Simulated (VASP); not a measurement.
# ZrO2: structure and properties in VASP, part 3 of 4

Wanted: the relaxed cell of ZrO2 and its properties. The start is a cell from a database of measured crystal structures.

VASP 6.6.1; optB86b-vdW; plane waves and PAW (Zr_sv, O).

So far, gap on the k-mesh (eV): step 2 (relaxing cell and atoms (optB86b-vdW)) 3.43; step 3 (second relaxation) 3.43.

## 6. Total and projected DOS (optB86b-vdW)

Here the states are counted by energy and projected on the atoms. The mesh is finer than in the run before.

The input, INCAR:

```
SYSTEM = ZrO2
PREC = Accurate
ENCUT = 520
EDIFF = 1E-06
NELM = 100
ISMEAR = -5
SIGMA = 0.05
LREAL = .FALSE.
ALGO = Normal
GGA = MK
AGGAC = 0
LUSE_VDW = .TRUE.
PARAM1 = 0.1234
PARAM2 = 1
LASPH = .TRUE.
NBANDS = 25
LORBIT = 11
LWAVE = .FALSE.
LCHARG = .FALSE.
KPAR = 2
NEDOS = 2001
```

The input, POSCAR:

```
ZrO2
1.0
    0.0000000000      2.5472743156      2.5472743156
    2.5472743156      0.0000000000      2.5472743156
    2.5472743156      2.5472743156      0.0000000000
Zr O
1 2
Direct
    0.0000000000      0.0000000000      0.0000000000
    0.2500000000      0.2500000000      0.2500000000
    0.7500000000      0.7500000000      0.7500000000
```

The input, KPOINTS:

```
Automatic mesh
0
Gamma
10 10 10
0 0 0
```

The projector-augmented-wave data sets are Zr_sv and O (PBE family, release 64).

Command:

```sh
> mpirun -np 2 vasp_std
```

Output:

```text
[... set-up lines as in an earlier step ...]
 entering main loop
       N       E                     dE             d eps       ncg     rms          rms(c)
DAV:   1     0.173609725844E+03    0.17361E+03   -0.13695E+04  2350   0.987E+02
DAV:   2    -0.220105222421E+02   -0.19562E+03   -0.18862E+03  2836   0.286E+02
DAV:   3    -0.295140563577E+02   -0.75035E+01   -0.74330E+01  3288   0.512E+01
DAV:   4    -0.296487530205E+02   -0.13470E+00   -0.13464E+00  2728   0.598E+00
DAV:   5    -0.296516653012E+02   -0.29123E-02   -0.29121E-02  3026   0.698E-01    0.241E+01
DAV:   6    -0.234154524429E+02    0.62362E+01   -0.16781E+01  2584   0.299E+01    0.845E+00
DAV:   7    -0.233239281573E+02    0.91524E-01   -0.74600E-01  2732   0.582E+00    0.682E+00
DAV:   8    -0.233109448560E+02    0.12983E-01   -0.36414E-01  2569   0.486E+00    0.393E+00
DAV:   9    -0.232810128211E+02    0.29932E-01   -0.48391E-02  2507   0.183E+00    0.429E-01
DAV:  10    -0.232811977504E+02   -0.18493E-03   -0.67479E-03  3057   0.637E-01    0.344E-01
DAV:  11    -0.232810076746E+02    0.19008E-03   -0.58413E-04  2587   0.205E-01    0.488E-02
DAV:  12    -0.232810286610E+02   -0.20986E-04   -0.72363E-05  2794   0.605E-02    0.296E-02
DAV:  13    -0.232810279377E+02    0.72327E-06   -0.48697E-06  2932   0.146E-02
   1 F= -.23281028E+02 E0= -.23281028E+02  d E =0.000000E+00
```

Wall time 40 s (2 MPI ranks of Intel Xeon 6975P-C (Granite Rapids), shared host); peak memory 0.65 GiB; 78 s of CPU time.

Parts of OUTCAR (step 6):

```text
   k-points           NKPTS =     47   k-points in BZ     NKDIM =     47   number of bands    NBANDS=     25

   NELECT =      24.0000    total number of electrons

 E-fermi :   7.0735

 k-point     1 :       0.0000    0.0000    0.0000
  band No.  band energies     occupation
    ...
      8       1.8707      2.00000
      9       1.8707      2.00000
     10       6.5371      2.00000
     11       6.5371      2.00000
     12       6.5371      2.00000
     13      10.4163      0.00000
     14      10.4163      0.00000
     15      13.6061      0.00000
     16      16.4148      0.00000
     17      16.4148      0.00000
    ...

Total vdW correction in eV:      3.8508044

  Total       -0.0069999     -0.0069999     -0.0069999      0.0000000      0.0000000     -0.0000000
  in kB       -0.3392707     -0.3392707     -0.3392707      0.0000000      0.0000000     -0.0000000
  external PRESSURE =      -0.3392707 kB  Pullay stress =       0.0000000 kB

 POSITION                                       TOTAL-FORCE (eV/Angst)
 -----------------------------------------------------------------------------------
      0.00000      0.00000      0.00000        -0.000000      0.000000     -0.000000
      1.27364      1.27364      1.27364        -0.000000     -0.000000     -0.000000
      3.82091      3.82091      3.82091         0.000000      0.000000      0.000000
 -----------------------------------------------------------------------------------
    total drift:                                0.000000      0.000000      0.000000

  FREE ENERGIE OF THE ION-ELECTRON SYSTEM (eV)
  ---------------------------------------------------
  free  energy   TOTEN  =       -23.2810279377 eV

  energy  without entropy=      -23.2810279377  energy(sigma->0) =      -23.28102794

Total vdW correction in eV:      3.8507651

[... 6 parts as in an earlier step ...]

[... 10 further parts left out ...]
```

This step gave:

| Quantity | Value |
| --- | --- |
| electronic steps | 13 |
| irreducible k points | 47 |
| Fermi energy | 7.074 eV |
| pressure | -0.03393 GPa |
| valence top at k | 0.5, 0.5, 0 |
| least direct gap at k | 0.5, 0.5, 0 |
| gap on the k-mesh | 3.343 eV |
| least direct gap on the k-mesh | 3.768 eV |

The density of states has structure finer than the step of the table below, so its rows give means over 2 eV, whole bins alone (the curve runs from -12.0 to 11.2 eV). Peaks (eV: height): total -4.7: 4.59, -1.2: 5.37, 4.1: 7.49, 6.2: 4.21; O p -4.7: 2.16, -4.0: 1.92, -1.2: 3.62, -0.8: 2.48; Zr d -4.7: 0.784, 4.1: 4.86, 6.2: 3.11, 7.5: 1.97; Zr p -4.7: 0.0927, -3.9: 0.0588, -3.2: 0.054, -1.2: 0.0936; Zr s -4.7: 0.0359, -4.0: 0.0954, -3.2: 0.0846, 4.1: 0.0964.

States under -12.0 eV and over 11.2 eV are left out. The density of states by energy, zero at the valence-band top; means over each step; values in states/eV/cell:

| energy (eV) | total | O p | Zr d | Zr p | Zr s | O s |
| --- | --- | --- | --- | --- | --- | --- |
| -8 | 0 | 0 | 0 | 0 | 0 | 0 |
| -6 | 0.222 | 0.0980 | 0.0273 | 0.00249 | 0.00942 | 5.5e-4 |
| -4 | 2.61 | 1.34 | 0.350 | 0.0455 | 0.0472 | 0.0111 |
| -2 | 2.28 | 1.45 | 0.184 | 0.0408 | 0.0176 | 0.0171 |
| 0 | 0.897 | 0.649 | 0.0381 | 0.0112 | 0.00107 | 0.00256 |
| 2 | 0 | 0 | 0 | 0 | 0 | 0 |
| 4 | 2.00 | 0.180 | 1.43 | 0.00713 | 0.0139 | 0.00260 |
| 6 | 1.14 | 0.0764 | 0.789 | 0.00831 | 0.00250 | 0.0726 |
| 8 | 1.88 | 0.381 | 1.20 | 0.00852 | 0.00789 | 0.0319 |
| 10 | 0.670 | 0.145 | 0.150 | 0.0115 | 0.0145 | 0.0177 |

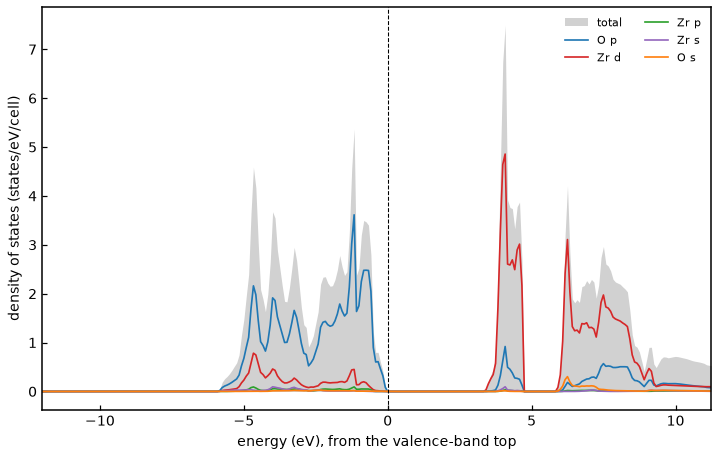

Density of states against energy.

The gap on this mesh is 3.34 eV. In the top eV of the valence band the largest shares in the PAW spheres are O p 72 %; in the lowest eV of the conduction band, Zr d 69 % and O p 10 %. The rest lies in smaller channels or between the spheres.

## 7. Volume scan with optB86b-vdW

An equation of state needs energies on both sides of the minimum, all on one mesh and cutoff.

Edit INCAR of step 6 so:

```diff
@@ -5,3 +5,3 @@
 NELM = 100
-ISMEAR = -5
+ISMEAR = 0
 SIGMA = 0.05
@@ -15,3 +15,3 @@
 LASPH = .TRUE.
-NBANDS = 25
+NBANDS = 18
 LORBIT = 11
@@ -20,2 +20,2 @@
 KPAR = 2
-NEDOS = 2001
+ISIF = 2
```

The input, POSCAR:

```
ZrO2
1.0
    0.0000000000      2.4952745346      2.4952745346
    2.4952745346      0.0000000000      2.4952745346
    2.4952745346      2.4952745346      0.0000000000
Zr O
1 2
Direct
    0.0000000000      0.0000000000      0.0000000000
    0.2500000000      0.2500000000      0.2500000000
    0.7500000000      0.7500000000      0.7500000000
```

The input, KPOINTS:

```
Automatic mesh
0
Gamma
7 7 7
0 0 0
```

Command:

```sh
> mpirun -np 2 vasp_std
```

Output:

```text
[... set-up lines as in an earlier step ...]
 entering main loop
       N       E                     dE             d eps       ncg     rms          rms(c)
DAV:   1     0.192698059857E+03    0.19270E+03   -0.14774E+04   720   0.138E+03
DAV:   2    -0.198825174579E+02   -0.21258E+03   -0.20836E+03   872   0.366E+02
DAV:   3    -0.291541051243E+02   -0.92716E+01   -0.92317E+01   954   0.723E+01
DAV:   4    -0.294151127502E+02   -0.26101E+00   -0.26086E+00  1064   0.914E+00
DAV:   5    -0.294181071615E+02   -0.29944E-02   -0.29944E-02   886   0.907E-01    0.274E+01
DAV:   6    -0.232142866157E+02    0.62038E+01   -0.24677E+01   746   0.421E+01    0.996E+00
DAV:   7    -0.232035480700E+02    0.10739E-01   -0.12521E+00   950   0.797E+00    0.767E+00
DAV:   8    -0.231810129274E+02    0.22535E-01   -0.21218E-01   748   0.448E+00    0.104E+00
DAV:   9    -0.231755897080E+02    0.54232E-02   -0.34521E-02   850   0.129E+00    0.411E-01
DAV:  10    -0.231764576488E+02   -0.86794E-03   -0.54657E-03   742   0.765E-01    0.270E-01
DAV:  11    -0.231763409107E+02    0.11674E-03   -0.12038E-03   728   0.347E-01    0.112E-01
DAV:  12    -0.231763211797E+02    0.19731E-04   -0.10718E-04   758   0.955E-02    0.846E-03
DAV:  13    -0.231763214575E+02   -0.27778E-06   -0.50169E-06   866   0.199E-02
   1 F= -.23176321E+02 E0= -.23176321E+02  d E =-.290523E-31
```

Elapsed: 24 s, on 2 MPI ranks; peak memory 0.62 GiB.

OUTCAR, selected parts (step 7):

```text
   ENCUT  =  520.0 eV  38.22 Ry    6.18 a.u.   6.56  6.56  6.56*2*pi/ulx,y,z

   NELECT =      24.0000    total number of electrons

 E-fermi :   8.1006

 k-point     1 :       0.0000    0.0000    0.0000
  band No.  band energies     occupation
    ...
      8       2.2207      2.00000
      9       2.2207      2.00000
     10       7.2309      2.00000
     11       7.2309      2.00000
     12       7.2309      2.00000
     13      11.3015      0.00000
     14      11.3015      0.00000
     15      14.7859      0.00000
     16      17.9002      0.00000
     17      17.9002      0.00000
    ...

Total vdW correction in eV:      3.7470785

  Total        3.3642463      3.3642463      3.3642463     -0.0000000      0.0000000      0.0000000
  in kB      173.4656009    173.4656009    173.4656009     -0.0000000      0.0000000      0.0000000
  external PRESSURE =     173.4656009 kB  Pullay stress =       0.0000000 kB

 POSITION                                       TOTAL-FORCE (eV/Angst)
 -----------------------------------------------------------------------------------
      0.00000      0.00000      0.00000         0.000000      0.000000      0.000000
      1.24764      1.24764      1.24764        -0.000000     -0.000000     -0.000000
      3.74291      3.74291      3.74291         0.000000      0.000000      0.000000
 -----------------------------------------------------------------------------------
    total drift:                                0.000000      0.000000      0.000000

  FREE ENERGIE OF THE ION-ELECTRON SYSTEM (eV)
  ---------------------------------------------------
  free  energy   TOTEN  =       -23.1763214575 eV

  energy  without entropy=      -23.1763214575  energy(sigma->0) =      -23.17632146

Total vdW correction in eV:      3.7470728

[... 4 parts as in an earlier step ...]

[... 12 further parts left out ...]
```

The scan keeps the cell's shape and the fractional positions fixed.

This step gave:

```
bands                          : 18
irreducible k points           : 20
free energy (TOTEN)            : -23.18 eV
Fermi energy                   : 8.101 eV
pressure                       : 17.35 GPa
valence top at k               : -0.4286, 0.4286, 0
least direct gap at k          : 0, 0, 0
gap on the k-mesh              : 3.606 eV
least direct gap on the k-mesh : 4.071 eV
```

The pressure here is 17.35 GPa.

## 8. Volume scan with optB86b-vdW (run 2)

INCAR is that of step 7.

The input, POSCAR:

```
ZrO2
1.0
    0.0000000000      2.5128474695      2.5128474695
    2.5128474695      0.0000000000      2.5128474695
    2.5128474695      2.5128474695      0.0000000000
Zr O
1 2
Direct
    0.0000000000      0.0000000000      0.0000000000
    0.2500000000      0.2500000000      0.2500000000
    0.7500000000      0.7500000000      0.7500000000
```

KPOINTS is that of step 7.

Command:

```sh
> mpirun -np 2 vasp_std
```

Output:

```text
[... set-up lines as in an earlier step ...]
 entering main loop
       N       E                     dE             d eps       ncg     rms          rms(c)
DAV:   1     0.190191802929E+03    0.19019E+03   -0.14368E+04   720   0.137E+03
DAV:   2    -0.204687837629E+02   -0.21066E+03   -0.20530E+03   884   0.359E+02
DAV:   3    -0.292685435113E+02   -0.87998E+01   -0.87624E+01   940   0.713E+01
DAV:   4    -0.295129772677E+02   -0.24443E+00   -0.24427E+00   980   0.963E+00
DAV:   5    -0.295177274400E+02   -0.47502E-02   -0.47499E-02   932   0.123E+00    0.262E+01
DAV:   6    -0.232879631874E+02    0.62298E+01   -0.24994E+01   748   0.419E+01    0.944E+00
DAV:   7    -0.232659344057E+02    0.22029E-01   -0.12847E+00   942   0.811E+00    0.730E+00
DAV:   8    -0.232393190982E+02    0.26615E-01   -0.21687E-01   752   0.451E+00    0.909E-01
DAV:   9    -0.232348023536E+02    0.45167E-02   -0.31345E-02   884   0.123E+00    0.410E-01
DAV:  10    -0.232357476894E+02   -0.94534E-03   -0.54522E-03   742   0.757E-01    0.254E-01
DAV:  11    -0.232356527450E+02    0.94944E-04   -0.13647E-03   720   0.360E-01    0.134E-01
DAV:  12    -0.232356155129E+02    0.37232E-04   -0.14460E-04   768   0.111E-01    0.100E-02
DAV:  13    -0.232356157738E+02   -0.26086E-06   -0.73325E-06   870   0.237E-02
   1 F= -.23235616E+02 E0= -.23235616E+02  d E =-.237620E-16
```

The job ended after 31 s (2 MPI ranks; peak memory 0.62 GiB; 59 s of CPU time).

OUTCAR, selected parts (step 8):

```text
   ENCUT  =  520.0 eV  38.22 Ry    6.18 a.u.   6.61  6.61  6.61*2*pi/ulx,y,z

   NELECT =      24.0000    total number of electrons

 E-fermi :   7.7298

 k-point     1 :       0.0000    0.0000    0.0000
  band No.  band energies     occupation
    ...
      8       2.1002      2.00000
      9       2.1002      2.00000
     10       6.9909      2.00000
     11       6.9909      2.00000
     12       6.9909      2.00000
     13      10.9975      0.00000
     14      10.9975      0.00000
     15      14.3799      0.00000
     16      17.3861      0.00000
     17      17.3861      0.00000
    ...

Total vdW correction in eV:      3.7825691

  Total        2.1628968      2.1628968      2.1628968      0.0000000     -0.0000000      0.0000000
  in kB      109.1988321    109.1988321    109.1988321      0.0000000     -0.0000000      0.0000000
  external PRESSURE =     109.1988321 kB  Pullay stress =       0.0000000 kB

 POSITION                                       TOTAL-FORCE (eV/Angst)
 -----------------------------------------------------------------------------------
      0.00000      0.00000      0.00000         0.000000      0.000000      0.000000
      1.25642      1.25642      1.25642        -0.000000      0.000000      0.000000
      3.76927      3.76927      3.76927         0.000000     -0.000000     -0.000000
 -----------------------------------------------------------------------------------
    total drift:                                0.000000      0.000000      0.000000

  FREE ENERGIE OF THE ION-ELECTRON SYSTEM (eV)
  ---------------------------------------------------
  free  energy   TOTEN  =       -23.2356157738 eV

  energy  without entropy=      -23.2356157738  energy(sigma->0) =      -23.23561577

Total vdW correction in eV:      3.7825483

[... 4 parts as in an earlier step ...]

[... 12 further parts left out ...]
```

This step gave:

```
free energy (TOTEN)            : -23.24 eV
Fermi energy                   : 7.730 eV
pressure                       : 10.92 GPa
gap on the k-mesh              : 3.548 eV
least direct gap on the k-mesh : 4.007 eV
```

The pressure falls from 17.35 to 10.92 GPa.

The run ends at a pressure of 10.92 GPa.

## 9. Volume scan with optB86b-vdW (run 3)

INCAR is that of step 8.

The input, POSCAR:

```
ZrO2
1.0
    0.0000000000      2.5301779997      2.5301779997
    2.5301779997      0.0000000000      2.5301779997
    2.5301779997      2.5301779997      0.0000000000
Zr O
1 2
Direct
    0.0000000000      0.0000000000      0.0000000000
    0.2500000000      0.2500000000      0.2500000000
    0.7500000000      0.7500000000      0.7500000000
```

KPOINTS is that of step 8.

Command:

```sh
> mpirun -np 2 vasp_std
```

Output:

```text
[... set-up lines as in an earlier step ...]
 entering main loop
       N       E                     dE             d eps       ncg     rms          rms(c)
DAV:   1     0.187560855061E+03    0.18756E+03   -0.14566E+04   720   0.138E+03
DAV:   2    -0.210983047777E+02   -0.20866E+03   -0.20418E+03   900   0.360E+02
DAV:   3    -0.294549009826E+02   -0.83566E+01   -0.83314E+01  1070   0.685E+01
DAV:   4    -0.295913512893E+02   -0.13645E+00   -0.13637E+00   924   0.727E+00
[...]
DAV:  11    -0.232696892586E+02    0.66014E-04   -0.14248E-03   728   0.361E-01    0.145E-01
DAV:  12    -0.232696371814E+02    0.52077E-04   -0.18905E-04   762   0.126E-01    0.932E-03
DAV:  13    -0.232696377116E+02   -0.53021E-06   -0.69107E-06   876   0.231E-02
   1 F= -.23269638E+02 E0= -.23269638E+02  d E =-.245347E-21
```

Elapsed: 29 s, on 2 MPI ranks; peak memory 0.62 GiB.

OUTCAR, selected parts (step 9):

```text
  Total        1.0389711      1.0389711      1.0389711      0.0000000      0.0000000     -0.0000000
  in kB       51.3843453     51.3843453     51.3843453      0.0000000      0.0000000     -0.0000000
  external PRESSURE =      51.3843453 kB  Pullay stress =       0.0000000 kB

 POSITION                                       TOTAL-FORCE (eV/Angst)
 -----------------------------------------------------------------------------------
      0.00000      0.00000      0.00000         0.000000      0.000000      0.000000
      1.26509      1.26509      1.26509        -0.000000      0.000000      0.000000
      3.79527      3.79527      3.79527         0.000000     -0.000000     -0.000000
 -----------------------------------------------------------------------------------
    total drift:                                0.000000      0.000000      0.000000

  FREE ENERGIE OF THE ION-ELECTRON SYSTEM (eV)
  ---------------------------------------------------
  free  energy   TOTEN  =       -23.2696377116 eV

  energy  without entropy=      -23.2696377116  energy(sigma->0) =      -23.26963771

[... 1 part as in an earlier step ...]

[... 2 further parts left out ...]
[key lines of the parts left out:]
E-fermi :   7.5406
```

The pressure falls from 10.92 to 5.14 GPa.

The run ends at a pressure of 5.14 GPa.

## 10. Volume scan with optB86b-vdW (run 4)

INCAR is that of step 9.

The input, POSCAR:

```
ZrO2
1.0
    0.0000000000      2.5472743156      2.5472743156
    2.5472743156      0.0000000000      2.5472743156
    2.5472743156      2.5472743156      0.0000000000
Zr O
1 2
Direct
    0.0000000000      0.0000000000      0.0000000000
    0.2500000000      0.2500000000      0.2500000000
    0.7500000000      0.7500000000      0.7500000000
```

KPOINTS is that of step 9.

Command:

```sh
> mpirun -np 2 vasp_std
```

Output:

```text
[... set-up lines as in an earlier step ...]
 entering main loop
       N       E                     dE             d eps       ncg     rms          rms(c)
[... 13 cycles as in an earlier step ...]
   1 F= -.23281053E+02 E0= -.23281053E+02  d E =-.172285E-10
```

The job ended after 33 s (2 MPI ranks; peak memory 0.62 GiB; 63 s of CPU time).

From OUTCAR (step 10):

```text
[... 6 parts as in an earlier step ...]

[... 1 further part left out ...]
[key lines of the parts left out:]
E-fermi :   7.1966
```

The pressure falls from 5.14 to -0.07 GPa, so it vanishes between these two volumes.

## 11. Volume scan with optB86b-vdW (run 5)

INCAR is that of step 10.

The input, POSCAR:

```
ZrO2
1.0
    0.0000000000      2.5641441736      2.5641441736
    2.5641441736      0.0000000000      2.5641441736
    2.5641441736      2.5641441736      0.0000000000
Zr O
1 2
Direct
    0.0000000000      0.0000000000      0.0000000000
    0.2500000000      0.2500000000      0.2500000000
    0.7500000000      0.7500000000      0.7500000000
```

KPOINTS is that of step 10.

Command:

```sh
> mpirun -np 2 vasp_std
```

Output:

```text
[... set-up lines as in an earlier step ...]
 entering main loop
       N       E                     dE             d eps       ncg     rms          rms(c)
DAV:   1     0.186909574022E+03    0.18691E+03   -0.14146E+04   720   0.135E+03
DAV:   2    -0.205678903158E+02   -0.20748E+03   -0.20044E+03   876   0.353E+02
DAV:   3    -0.293427781951E+02   -0.87749E+01   -0.87430E+01   958   0.706E+01
DAV:   4    -0.296838594261E+02   -0.34108E+00   -0.34077E+00  1000   0.103E+01
[...]
DAV:  11    -0.232720589036E+02   -0.18229E-05   -0.15048E-03   728   0.358E-01    0.167E-01
DAV:  12    -0.232719713486E+02    0.87555E-04   -0.27717E-04   772   0.149E-01    0.925E-03
DAV:  13    -0.232719723373E+02   -0.98871E-06   -0.75546E-06   884   0.240E-02
   1 F= -.23271972E+02 E0= -.23271972E+02  d E =-.686233E-18
```

Wall time 29 s (2 MPI ranks); peak memory 0.62 GiB; 55 s of CPU time.

Parts of OUTCAR (step 11):

```text
  Total       -1.0016026     -1.0016026     -1.0016026     -0.0000000      0.0000000     -0.0000000
  in kB      -47.5936160    -47.5936160    -47.5936160     -0.0000000      0.0000000     -0.0000000
  external PRESSURE =     -47.5936160 kB  Pullay stress =       0.0000000 kB

 POSITION                                       TOTAL-FORCE (eV/Angst)
 -----------------------------------------------------------------------------------
      0.00000      0.00000      0.00000         0.000000     -0.000000     -0.000000
      1.28207      1.28207      1.28207        -0.000000     -0.000000      0.000000
      3.84622      3.84622      3.84622         0.000000      0.000000      0.000000
 -----------------------------------------------------------------------------------
    total drift:                                0.000000      0.000000      0.000000

  FREE ENERGIE OF THE ION-ELECTRON SYSTEM (eV)
  ---------------------------------------------------
  free  energy   TOTEN  =       -23.2719723373 eV

  energy  without entropy=      -23.2719723373  energy(sigma->0) =      -23.27197234

[... 1 part as in an earlier step ...]

[... 2 further parts left out ...]
[key lines of the parts left out:]
E-fermi :   7.0606
```

The pressure falls from -0.07 to -4.76 GPa.

The run ends at a pressure of -4.76 GPa.

(Continued in part 4 of 4.)

[Lines on the potential files, build, host, timing and source positions are cut from VASP's logs without a mark.]

[Logs are printed without paths, hosts, clocks, repeated set-up lines and the standing remarks that a program may print on its own settings, such as how far it seeks lower states.]

[Hosts, paths, dates, database ids (printed as entryN), source tags and the programs' standing remarks are cut or masked in the printed files.]

[A measured line is paired with the nearest computed mode of its activity, which favours agreement.]

[In band tables of VASP the shares of atoms and orbitals are scaled to a sum of 1 inside the atoms' spheres.]
